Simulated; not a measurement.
# How NaI expands on heating

NaI, cubic, space group Fm3̄m (No. 225); a = 6.260 Å. Computed with LDA phonons from the program in the quasi-harmonic approximation.

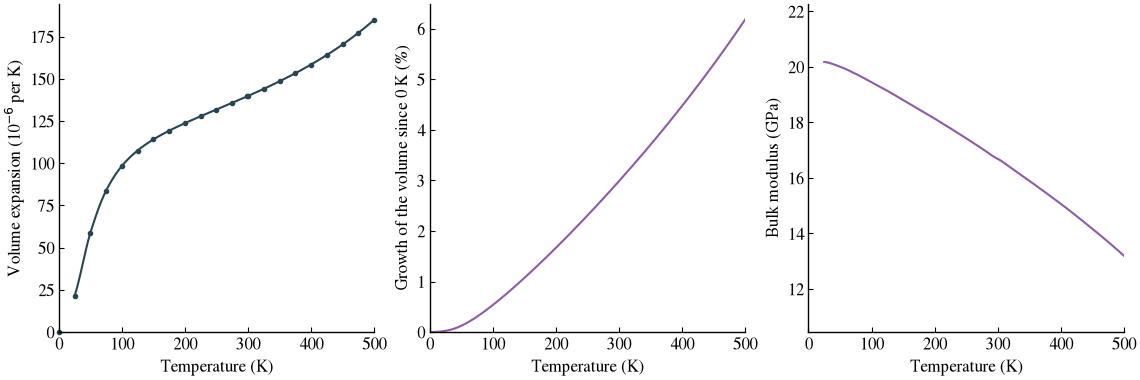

At 300 K the volume grows by 139.8 × 10⁻⁶ per kelvin, which is 46.6 × 10⁻⁶ for a length. From 0 to 500 K the volume grows by 6.18 % in all. The bulk modulus falls from 20.2 GPa near 0 K to 13.2 GPa at 500 K. The quasi-harmonic approximation behind this lets the phonons depend on the volume and on nothing else, which fails near melting.

The run (DFPT phonons and thermal expansion, LDA, NaI, 2 atoms, k-mesh 8×8×8, cutoff 487.2 eV, q-mesh 4×4×4) took 8.9 min on 8 threads of Arm Neoverse V2, shared host.
